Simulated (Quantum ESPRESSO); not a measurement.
# Angle-resolved view of the (211) face of fcc Al (24-atom slab), part 3 of 4

Wanted: the bands by layer, the work function or ionisation potential, and valence spectra of the (211) face of fcc Al (24-atom slab).

Quantum ESPRESSO 7.5; DFT, PBEsol, plane waves, ultrasoft GBRV pseudopotentials, scalar-relativistic.

So far, work function, upper face (eV): step 4 (planar potential and vacuum level) 4.22.

## Step 5: Projected DOS and spectra

projwfc.x splits the states by atom and shell, which the spectra need, since each shell has its own cross section.

Input file projwfc.in:

```
&projwfc
  prefix = 'pes'
  outdir = './tmp'
  filpdos = 'pes'
  ngauss = 0
  degauss = 0.01102
  DeltaE = 0.05
  Emin = -27.39
  Emax = 14.61
/
```

Command:

```sh
OMP_NUM_THREADS=1 mpirun -n 4 projwfc.x -in projwfc.in > projwfc.out
```

The log of the run:

```text
[banner, memory and clock lines left out]
Program PROJWFC v.7.5 starts

          URL

     ./tmp/pes.save/

     IMPORTANT: XC functional enforced from input :
     Exchange-correlation= PBESOL
                           (   1   4  10   8   0   0   0)
     Any further DFT definition will be discarded
     Please, verify this is what you really want

     negative rho (up, down):  5.950E-04 0.000E+00

     Gaussian broadening (read from input): ngauss,degauss=   0    0.011020

     Calling projwave ....
     one sub-group per band group will be used

     linear algebra parallelized on   4 procs

  Problem Sizes
  natomwfc =           96
  nx       =           48
  nbnd     =           59
  nkstot   =           81
  npwx     =         5161
  nkb      =          216

     Atomic states used for projection
     (read from pseudopotential files):

     state #   1: atom   1 (Al ), wfc  1 (l=0 m= 1)
     state #   2: atom   1 (Al ), wfc  2 (l=1 m= 1)
     state #   3: atom   1 (Al ), wfc  2 (l=1 m= 2)
     state #   4: atom   1 (Al ), wfc  2 (l=1 m= 3)
     state #   5: atom   2 (Al ), wfc  1 (l=0 m= 1)
     state #   6: atom   2 (Al ), wfc  2 (l=1 m= 1)
     state #   7: atom   2 (Al ), wfc  2 (l=1 m= 2)
     state #   8: atom   2 (Al ), wfc  2 (l=1 m= 3)
     state #   9: atom   3 (Al ), wfc  1 (l=0 m= 1)
     state #  10: atom   3 (Al ), wfc  2 (l=1 m= 1)
     state #  11: atom   3 (Al ), wfc  2 (l=1 m= 2)
     state #  12: atom   3 (Al ), wfc  2 (l=1 m= 3)
     state #  13: atom   4 (Al ), wfc  1 (l=0 m= 1)
     state #  14: atom   4 (Al ), wfc  2 (l=1 m= 1)
     state #  15: atom   4 (Al ), wfc  2 (l=1 m= 2)
     state #  16: atom   4 (Al ), wfc  2 (l=1 m= 3)
[...]
state #  89: atom  23 (Al ), wfc  1 (l=0 m= 1)
     state #  90: atom  23 (Al ), wfc  2 (l=1 m= 1)
     state #  91: atom  23 (Al ), wfc  2 (l=1 m= 2)
     state #  92: atom  23 (Al ), wfc  2 (l=1 m= 3)
     state #  93: atom  24 (Al ), wfc  1 (l=0 m= 1)
     state #  94: atom  24 (Al ), wfc  2 (l=1 m= 1)
     state #  95: atom  24 (Al ), wfc  2 (l=1 m= 2)
     state #  96: atom  24 (Al ), wfc  2 (l=1 m= 3)

 k =   0.0000000000  0.0000000000  0.0000000000
==== e(   1) =    -8.40691 eV ====
     psi = 0.073*[#  45]+0.073*[#  49]+0.071*[#  41]+0.071*[#  53]+0.066*[#  37]
          +0.066*[#  57]+0.060*[#  33]+0.060*[#  61]+0.053*[#  29]+0.053*[#  65]
          +0.044*[#  25]+0.044*[#  69]+0.034*[#  21]+0.034*[#  73]+0.026*[#  17]
          +0.026*[#  77]+0.018*[#  13]+0.018*[#  81]+0.011*[#   9]+0.011*[#  85]
          +0.007*[#   5]+0.007*[#  89]+0.005*[#  14]+0.005*[#  82]+0.004*[#  10]
          +0.004*[#  18]+0.004*[#  78]+0.004*[#  86]+0.004*[#  22]+0.004*[#  74]
          +0.004*[#   1]+0.004*[#   6]+0.004*[#  90]+0.004*[#  93]+0.003*[#  26]
          +0.003*[#  70]+0.003*[#   2]+0.003*[#  94]+0.002*[#  30]+0.002*[#  66]
          +0.001*[#  34]+0.001*[#  62]
    |psi|^2 = 0.994
==== e(   2) =    -8.13748 eV ====
     psi = 0.059*[#  21]+0.059*[#  73]+0.058*[#  25]+0.058*[#  69]+0.055*[#  17]
          +0.055*[#  77]+0.050*[#  29]+0.050*[#  65]+0.045*[#  13]+0.045*[#  81]
          +0.036*[#  33]+0.036*[#  61]+0.029*[#   9]+0.029*[#  85]+0.024*[#  46]
          +0.024*[#  50]+0.021*[#  37]+0.021*[#  57]+0.021*[#  42]+0.021*[#  54]
          +0.019*[#   5]+0.019*[#  89]+0.016*[#  38]+0.016*[#  58]+0.011*[#   1]
          +0.011*[#  93]+0.010*[#  34]+0.010*[#  62]+0.008*[#   6]+0.008*[#  90]
          +0.008*[#  10]+0.008*[#  41]+0.008*[#  53]+0.008*[#  86]+0.007*[#   2]
          +0.007*[#  94]+0.005*[#  14]+0.005*[#  82]+0.004*[#  30]+0.004*[#  66]
          +0.002*[#  18]+0.002*[#  78]
    |psi|^2 = 0.994
==== e(   3) =    -7.68954 eV ====
     psi = 0.052*[#  13]+0.052*[#  81]+0.045*[#  17]+0.045*[#  77]+0.042*[#  45]
          +0.042*[#  49]+0.039*[#   9]+0.039*[#  85]+0.037*[#  30]+0.037*[#  66]
          +0.035*[#  34]+0.035*[#  62]+0.031*[#   5]+0.031*[#  89]+0.030*[#  41]
[...]
+0.001*[#  65]
    |psi|^2 = 0.994
==== e(   4) =    -7.08507 eV ====
     psi = 0.044*[#  22]+0.044*[#  74]+0.042*[#  26]+0.042*[#  70]+0.040*[#  46]
[...]
+0.002*[#  45]+0.002*[#  49]+0.002*[#  34]+0.002*[#  62]
    |psi|^2 = 0.994
==== e(   5) =    -6.34030 eV ====
     psi = 0.054*[#  18]+0.054*[#  78]+0.045*[#  38]+0.045*[#  58]+0.044*[#   5]
[...]
+0.001*[#  96]
    |psi|^2 = 0.994
==== e(   6) =    -5.49583 eV ====
     psi = 0.048*[#  21]+0.048*[#  37]+0.048*[#  57]+0.048*[#  73]+0.047*[#   1]
[...]
+0.001*[#  12]+0.001*[#  88]+0.001*[#   9]+0.001*[#  85]
    |psi|^2 = 0.994
==== e(   7) =    -5.42600 eV ====
     psi = 0.073*[#  48]+0.073*[#  52]+0.066*[#  40]+0.066*[#  60]+0.061*[#  36]
[...]
+0.001*[#   4]+0.001*[#  96]+0.001*[#  30]+0.001*[#  66]
    |psi|^2 = 0.994
==== e(   8) =    -5.39963 eV ====
     psi = 0.079*[#  44]+0.079*[#  56]+0.055*[#  32]+0.055*[#  68]+0.050*[#  45]
[...]
+0.001*[#  10]+0.001*[#  21]+0.001*[#  73]+0.001*[#  86]
    |psi|^2 = 0.994
==== e(   9) =    -5.16144 eV ====
     psi = 0.079*[#  20]+0.079*[#  80]+0.074*[#  32]+0.074*[#  68]+0.044*[#  21]
[...]
|psi|^2 = 0.995
==== e(  10) =    -5.16075 eV ====
     psi = 0.069*[#  24]+0.069*[#  76]+0.068*[#  72]+0.068*[#  28]+0.050*[#  17]
[...]
+0.001*[#  10]+0.001*[#  86]
    |psi|^2 = 0.995
==== e(  11) =    -4.71988 eV ====
     psi = 0.061*[#  16]+0.061*[#  84]+0.060*[#  48]+0.060*[#  52]+0.050*[#  12]
[...]
|psi|^2 = 0.995
==== e(  12) =    -4.69502 eV ====
     psi = 0.075*[#  20]+0.075*[#  80]+0.055*[#  44]+0.055*[#  56]+0.044*[#   9]
[...]
+0.001*[#  30]+0.001*[#  66]
    |psi|^2 = 0.995
==== e(  13) =    -4.52104 eV ====
     psi = 0.073*[#   1]+0.073*[#  93]+0.056*[#  14]+0.056*[#  82]+0.052*[#  33]
[...]
+0.001*[#  78]
    |psi|^2 = 0.995
==== e(  14) =    -4.11649 eV ====
     psi = 0.058*[#  12]+0.058*[#  88]+0.053*[#  36]+0.053*[#  64]+0.051*[#  16]
[...]
+0.002*[#  49]+0.001*[#  21]+0.001*[#  73]
    |psi|^2 = 0.995
==== e(  15) =    -3.99660 eV ====
     psi = 0.060*[#  26]+0.060*[#  70]+0.054*[#   9]+0.054*[#  85]+0.045*[#  37]
[...]
+0.002*[#   2]+0.002*[#  94]+0.001*[#   4]
    |psi|^2 = 0.994
==== e(  16) =    -3.59982 eV ====
     psi = 0.070*[#   1]+0.070*[#  93]+0.065*[#  34]+0.065*[#  62]+0.056*[#  22]
[...]
+0.002*[#  36]+0.002*[#  64]+0.002*[#  25]+0.002*[#  69]
    |psi|^2 = 0.994
[...]
+0.001*[#  80]
[...]
+0.001*[#  36]+0.001*[#  64]
[...]
+0.001*[#  70]
[...]
+0.002*[#  86]+0.001*[#  20]+0.001*[#  80]
[...]
+0.001*[#  50]
[...]
+0.001*[#  70]
[...]
+0.001*[#  32]+0.001*[#  68]
[...]
+0.002*[#  41]+0.002*[#  42]+0.002*[#  53]+0.002*[#  54]
[...]
+0.001*[#  90]+0.001*[#  25]+0.001*[#  69]
[...]
+0.001*[#  21]+0.001*[#  73]+0.001*[#  30]+0.001*[#  66]
[...]
+0.001*[#  76]
[...]
+0.001*[#   9]+0.001*[#  85]
[...]
+0.003*[#  96]+0.001*[#  46]+0.001*[#  50]
[...]
+0.001*[#  84]
[...]
+0.001*[#  38]+0.001*[#  58]+0.001*[#  69]
[...]
+0.001*[#   8]+0.001*[#  92]+0.001*[#  93]
[...]
+0.001*[#  74]+0.001*[#  42]+0.001*[#  54]
[...]
+0.001*[#  22]+0.001*[#  74]
[...]
+0.001*[#  66]+0.001*[#  74]+0.001*[#  14]+0.001*[#  82]
[...]
+0.001*[#  92]
[...]
+0.001*[#  18]+0.001*[#  78]+0.001*[#  88]
[...]
+0.001*[#  53]
[...]
+0.002*[#  65]+0.002*[#  80]
[...]
+0.003*[#  70]
[...]
+0.001*[#  13]+0.001*[#  81]+0.001*[#  20]+0.001*[#  80]
[...]
+0.001*[#  62]+0.001*[#  72]
[...]
+0.001*[#  58]
[...]
+0.002*[#  74]
[...]
+0.001*[#  77]
[...]
+0.001*[#  36]+0.001*[#  64]
[...]
+0.001*[#  26]+0.001*[#  70]
[...]
+0.001*[#  33]+0.001*[#  61]+0.001*[#  68]
[...]
+0.001*[#  86]+0.001*[#  20]+0.001*[#  80]
[...]
+0.001*[#  40]+0.001*[#  60]+0.001*[#  86]
[...]
+0.002*[#  54]+0.002*[#  81]+0.001*[#  17]+0.001*[#  77]
[...]
+0.001*[#  37]+0.001*[#  57]+0.001*[#  81]
[...]
+0.002*[#  37]+0.002*[#  57]+0.002*[#  89]
[...]
+0.001*[#  17]+0.001*[#  77]
[...]
+0.001*[#  32]+0.001*[#   9]+0.001*[#  85]
[...]
k =   0.0000000000  0.0255155154  0.0000000000
[...]
+0.001*[#  34]+0.001*[#  62]
[...]
+0.002*[#  18]+0.002*[#  78]
[...]
+0.001*[#  65]
[...]
+0.001*[#  30]+0.001*[#  66]+0.001*[#  96]
[...]
+0.001*[#  26]+0.001*[#  70]
[...]
+0.001*[#  10]+0.001*[#  86]
[...]
+0.001*[#  66]+0.001*[#  68]
[...]
+0.003*[#  81]+0.001*[#  32]+0.001*[#  68]
[...]
+0.002*[#  54]
[...]
+0.003*[#  58]
[...]
+0.002*[#  88]+0.001*[#  16]+0.001*[#  84]
[...]
+0.001*[#  25]+0.001*[#  69]
[...]
+0.003*[#  25]+0.003*[#  69]+0.002*[#  21]+0.002*[#  73]
[...]
+0.001*[#  36]+0.001*[#  64]+0.001*[#  16]+0.001*[#  84]
[...]
+0.002*[#  66]+0.002*[#  73]+0.002*[#  45]+0.002*[#  49]
[...]
+0.001*[#  50]+0.001*[#  25]+0.001*[#  69]
[...]
+0.001*[#  50]
[...]
+0.002*[#  70]+0.001*[#  17]+0.001*[#  77]
[...]
+0.002*[#  90]+0.001*[#  40]+0.001*[#  60]
[...]
+0.002*[#  70]+0.002*[#  40]+0.002*[#  60]
[...]
+0.002*[#  88]+0.002*[#  90]+0.001*[#   2]+0.001*[#  94]
[...]
+0.001*[#  32]+0.001*[#  68]
[...]
+0.001*[#  66]
[...]
+0.024*[#  73]+0.021*[#  34]+0.021*[#  62]+0.020*[#  12]+0.020*[#
[... cut ...]
+0.023*[#  33]
[...]
+0.003*[#  50]+0.003*[#  81]+0.002*[#  26]+0.002*[#  10]
[...]
+0.001*[#  18]+0.001*[#  62]+0.001*[#  66]
[...]
+0.001*[#  34]+0.001*[#  78]+0.001*[#  30]
[...]
+0.001*[#  65]+0.001*[#  71]+0.001*[#  95]+0.001*[#   7]
[...]
+0.001*[#  27]+0.001*[#  29]+0.001*[#  38]+0.001*[#  91]
    |psi|^2 = 0.950
==== e(  41) =     3.09047 eV ====
     psi = 0.066*[#  93]+0.053*[#   3]+0.044*[#  88]+0.043*[#  37]+0.035*[#  38]
[...]
+0.001*[#  31]+0.001*[#  25]
    |psi|^2 = 0.955
==== e(  42) =     3.09048 eV ====
     psi = 0.066*[#   1]+0.053*[#  95]+0.044*[#  12]+0.043*[#  57]+0.035*[#  58]
[...]
+0.001*[#  94]
    |psi|^2 = 0.955
==== e(  43) =     3.32338 eV ====
     psi = 0.069*[#  64]+0.049*[#  16]+0.039*[#  56]+0.037*[#  46]+0.034*[#  22]
[...]
+0.001*[#  23]+0.001*[#  41]
    |psi|^2 = 0.920
==== e(  44) =     3.32338 eV ====
     psi = 0.069*[#  36]+0.049*[#  84]+0.039*[#  44]+0.037*[#  50]+0.034*[#  74]
[...]
+0.001*[#  75]
    |psi|^2 = 0.920
==== e(  45) =     3.41770 eV ====
     psi = 0.084*[#  40]+0.061*[#  32]+0.052*[#  30]+0.044*[#   6]+0.044*[#  13]
[...]
|psi|^2 = 0.936
==== e(  46) =     3.41770 eV ====
     psi = 0.084*[#  60]+0.061*[#  68]+0.052*[#  66]+0.044*[#  81]+0.044*[#  90]
[...]
+0.001*[#  56]
    |psi|^2 = 0.936
==== e(  47) =     3.52873 eV ====
     psi = 0.039*[#  69]+0.036*[#  25]+0.031*[#  29]+0.029*[#  65]+0.027*[#  21]
[...]
+0.001*[#  62]+0.001*[#  34]+0.001*[#  88]+0.001*[#  12]
    |psi|^2 = 0.936
==== e(  48) =     3.52874 eV ====
     psi = 0.039*[#  25]+0.036*[#  69]+0.031*[#  65]+0.029*[#  29]+0.027*[#  73]
[...]
+0.012*[#  23]+0.012*[#  31]+0.012*[#  71]+0.011*[#  24]+0.011*[#  18]
          +0.011*[#  67]+0.011*[#  75]+0.011*[#  27]+0.011*[#  79]+0.010*[#  63]
          +0.010*[#  78]+0.010*[#  19]+0.010*[#  90]+0.009*[#  35]+0.010*[#  39]
          +0.009*[#   6]+0.009*[#   1]+0.009*[#  26]+0.009*[#  59]+0.009*[#  92]
          +0.008*[#   8]+0.008*[#   9]+0.008*[#  70]+0.008*[#  93]+0.008*[#   2]
          +0.008*[#  85]+0.007*[#  68]+0.007*[#  89]+0.007*[#  94]+0.007*[#   5]
          +0.007*[#  44]+0.007*[#  32]+0.007*[#  49]+0.006*[#  45]+0.006*[#  56]
          +0.006*[#   4]+0.005*[#  10]+0.005*[#  96]+0.005*[#  86]+0.005*[#  47]
```

The job ended after 14 s (4 MPI ranks of Arm Neoverse V2, shared host; 59 s of CPU time).

This step gave:

```yaml
zero_of_energy: Fermi level
share_of_occupied_states_in_no_projected_shell: 0.0149 of the occupied states in the window
dos_at_the_fermi_level: 10.17 states/eV/cell
```

The DOS has structure finer than the step of the table below, so its rows give means over 1 eV, whole bins alone (the curve runs from -11.4 to 1.95 eV). Peaks (eV: height): total -0.4: 10.9, 0.8: 12.6; Al 3p -0.4: 7.28, 0.8: 8.14; Al 3s -4.6: 2.77, -3.5: 2.84, -0.4: 3.17, 0.8: 3.64.

Table of DOS by E, zero at the Fermi level; means over each step; values in states/eV/cell:

```tsv
E (eV)	total	Al 3p	Al 3s
-10	2.59	1.26	1.32
-9	3.81	2.26	1.52
-8	4.82	3.07	1.72
-7	5.60	3.66	1.91
-6	6.52	4.30	2.19
-5	7.32	4.84	2.43
-4	8.01	5.43	2.50
-3	8.69	6.15	2.43
-2	9.27	6.62	2.49
-1	9.57	6.51	2.76
0	9.96	6.58	2.89
1	11.1	7.17	3.18
```

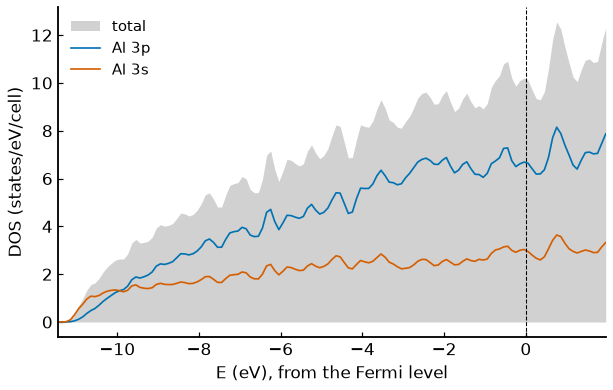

DOS, plotted against E.

This run's widths, added to any smearing of the DOS itself: Gaussian 0.2 eV, Lorentzian 0.1 eV plus 0.08 an eV of depth. Table of intensity by binding energy, zero at the Fermi level; values in % of the maximum within 13 eV:

```tsv
binding energy (eV)	21.2 eV	40.8 eV	100 eV	1486.7 eV	9251.7 eV
0	53.4	52.2	52.7	54.3	54.8
2	85.2	87.7	88.3	84.2	82.6
4	79.7	72.8	71.9	80.0	80.4
6	66.7	57.6	56.4	67.5	68.7
8	49.4	39.5	39.0	51.5	53.4
10	29.6	19.0	18.7	33.1	36.4
```

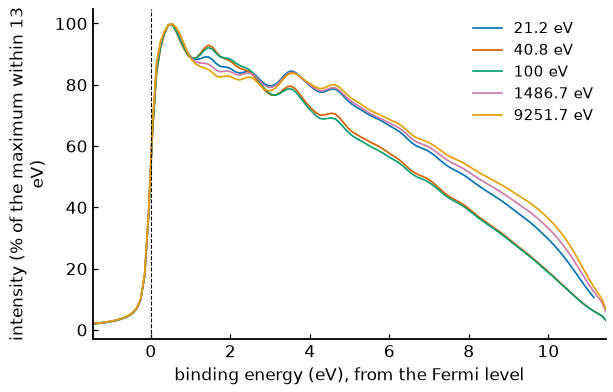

Intensity, plotted against binding energy.

Maxima picked by a test of local sharpness, so broad peaks and shoulders can be missing; peaks within 0.45 eV of a curve's cut are left out. Valence peaks, by row:

```tsv
photon energy (eV)	binding energy (eV)	height (% of the maximum within 13 eV)	main shell	its share (%)
21.2	4.57	78.71	Al 3s	81.83
21.2	3.52	84.51	Al 3s	79.76
21.2	2.47	84.36	Al 3s	76.6
21.2	1.42	89.18	Al 3s	77.37
21.2	0.5201	100	Al 3s	78.13
40.8	4.57	70.72	Al 3s	57.9
40.8	3.52	79.59	Al 3s	53.92
40.8	1.47	92.96	Al 3p	51.82
40.8	0.4701	100	Al 3p	52.67
100	4.52	69.19	Al 3p	52.35
100	3.47	78.73	Al 3p	56.15
100	1.47	92.17	Al 3p	61
100	0.4701	100	Al 3p	61.29
1487	4.57	79.08	Al 3s	87.23
1487	3.57	84.08	Al 3s	85.83
1487	2.47	83.89	Al 3s	83.82
1487	0.5201	100	Al 3s	85.38
9252	4.57	80.05	Al 3s	98.27
9252	3.57	83.88	Al 3s	98.06
9252	2.47	82.52	Al 3s	97.77
9252	1.92	82.91	Al 3s	97.77
9252	0.5201	100	Al 3s	98.03
```

Shapes are the site's partial DOS without matrix elements, which overweights lines from ligand s bands. Table of intensity by emission energy less the core level's binding energy, zero at the Fermi level; read off at these points; values in % of the unpolarised maximum:

```tsv
emission energy less the core level's binding energy (eV)	Al K-beta	Al K-beta, E along x	Al K-beta, E along y	Al K-beta, E along z	Al L2,3
-11.0	8.55	8.66	8.62	8.36	18.0
-10.0	20.1	20.4	20.4	19.5	38.2
-9.0	33.2	33.9	33.6	32.2	48.5
-8.0	45.1	46.1	45.6	43.4	56.1
-7.0	55.3	56.9	56.1	52.9	63.9
-6.0	64.5	66.9	65.6	60.9	72.0
-5.0	73.2	77.2	75.2	67.2	80.1
-4.0	83.4	87.7	85.2	77.4	84.8
-3.0	93.9	97.1	94.3	90.4	83.7
-2.4	99.0	101	98.5	97.6	85.3
-2.0	100.0	99.1	99.1	102	86.4
-1.1	97.9	92.9	95.5	105	94.1
-1.0	97.6	92.5	95.0	105	95.8
0.0	56.4	52.3	54.8	61.6	56.0
1.0	9.06	8.64	8.88	9.55	1.94
```

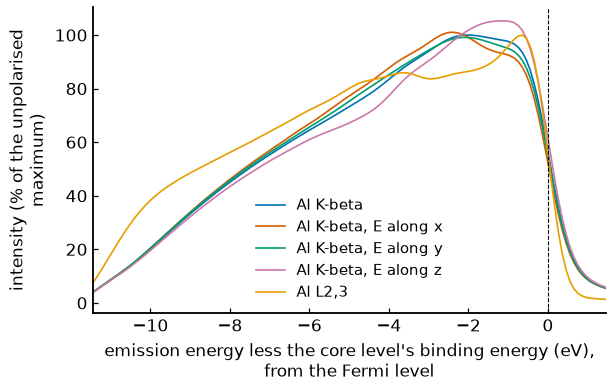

Intensity, plotted against emission energy less the core level's binding energy.

Window up to 2.0 eV. Shell moments, by row:

```tsv
element	shell	occupied states an atom	centre of occupied part (eV)	rms width of occupied part (eV)	centre up to the window's top (eV)	rms width up to the window's top (eV)
Al	3s	0.9695	-4.712	3.013	-3.524	3.558
Al	3p	1.987	-4.094	2.725	-2.931	3.227
```

Shapes are the site's partial DOS without matrix elements, which overweights lines from ligand s bands. Emission peaks, by row:

```tsv
line	energy (eV)	height (%)
Al K-beta	-2.02	100
Al K-beta, E along x	-2.42	101
Al K-beta, E along y	-2.07	99.12
Al K-beta, E along z	-1.12	105.3
Al L2,3	-3.62	85.93
Al L2,3	-0.6701	100
```

Broadened DOS, unweighted empty DOS against E, zero at the Fermi level:

```tsv
E (eV)	broadened DOS, unweighted empty DOS (states/eV/cell)
-0.945	4.5e-5
-0.845	3.6e-4
-0.745	0.00233
-0.645	0.0121
-0.545	0.0516
-0.445	0.179
-0.345	0.513
-0.245	1.21
-0.145	2.40
-0.045	4.02
0.055	5.80
0.155	7.40
0.255	8.62
0.355	9.48
0.455	10.1
0.555	10.7
0.655	11.1
0.755	11.4
0.855	11.5
0.955	11.3
1.055	11.1
1.155	10.8
1.255	10.7
1.355	10.7
```

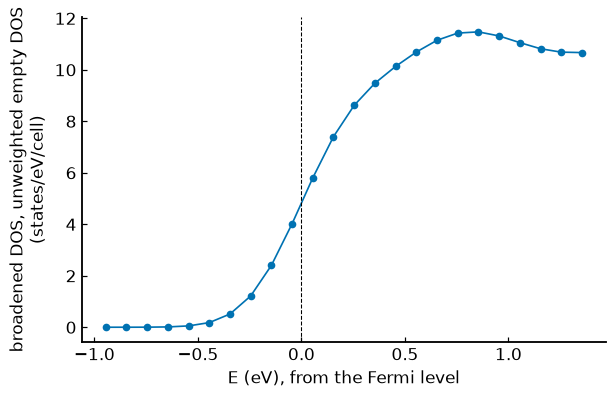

Broadened DOS, unweighted empty DOS against E.

The spectra weight each projected shell by its atomic cross section (Dirac–Hartree–Slater) and angular factor, for linear light with the analyser at 10° from the polarisation. Broadening, on top of any smearing of the DOS itself: a Gaussian of 0.2 eV and a Lorentzian of 0.1 eV plus 0.08 times the binding energy (full widths), Fermi edge at 77 K. Each atom is damped by exp[−depth/(λ cos θ)], θ = 60° from the normal, λ from the universal curve. Curves are cut 10 eV under the photon energy, above any shell that the free atom's threshold puts out of reach, or at the lower edge of the window: 11.2 eV at 21.2 eV, 11.5 eV at 40.8 eV, 11.5 eV at 100 eV, 11.5 eV at 1486.7 eV and 11.5 eV at 9251.7 eV. Dipole terms alone, which is rough above 3 keV; no background, satellites or final-state effects.

Share of each shell in the spectrum's area (%), by photon energy:

```tsv
shell	21.2 eV	40.8 eV	100 eV	1486.7 eV	9251.7 eV
Al 3s	80.8	54.4	44.8	86.8	98.2
Al 3p	19.2	45.6	55.2	13.2	1.8
```

At the Fermi level the DOS is 10.17 states/eV a cell, and on the broadened curves Al 3p holds 66 % of the total there.

(Part 3 of 4 ends here.)

[Logs are printed without paths, hosts, clocks, repeated set-up lines and the standing remarks that a program may print on its own settings, such as how far it seeks lower states.]

[Hosts, paths, dates, database ids (printed as entryN), source tags and the programs' standing remarks are cut or masked in the printed files.]

[Maps of the electrostatic potential energy from the unnamed code leave out the sawtooth potential of an applied field or a dipole correction, so their vacuum need not be flat; work functions include it.]
